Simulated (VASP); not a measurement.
# SrMn₂As₂: crystal structure

SrMn₂As₂ in the trigonal space group P3̄m1; a = 4.126 Å and c = 7.193 Å. Cell and atoms were relaxed with AM05 in VASP.

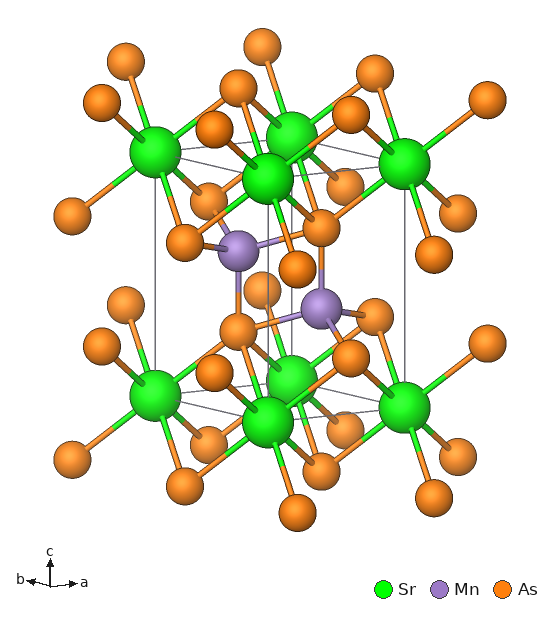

The frame is the conventional cell. Atoms beyond the cell are drawn where they complete the neighbours of those inside.

**How many As atoms surround each Sr, and how are they arranged?** Six As, at the corners of a distorted octahedron, 3.12 Å away.

**By how many As atoms is Mn surrounded, and in which shape?** Four As, at the corners of a tetrahedron, one at 2.38 Å and three at 2.51 Å.

The run (VASP, cell relaxation, AM05, spin-polarised, SrMn2As2, 5 atoms, k-mesh 6×6×3, cutoff 520 eV) took 2.8 min on 8 MPI ranks of AMD EPYC 7R43 (Zen 3), shared host.
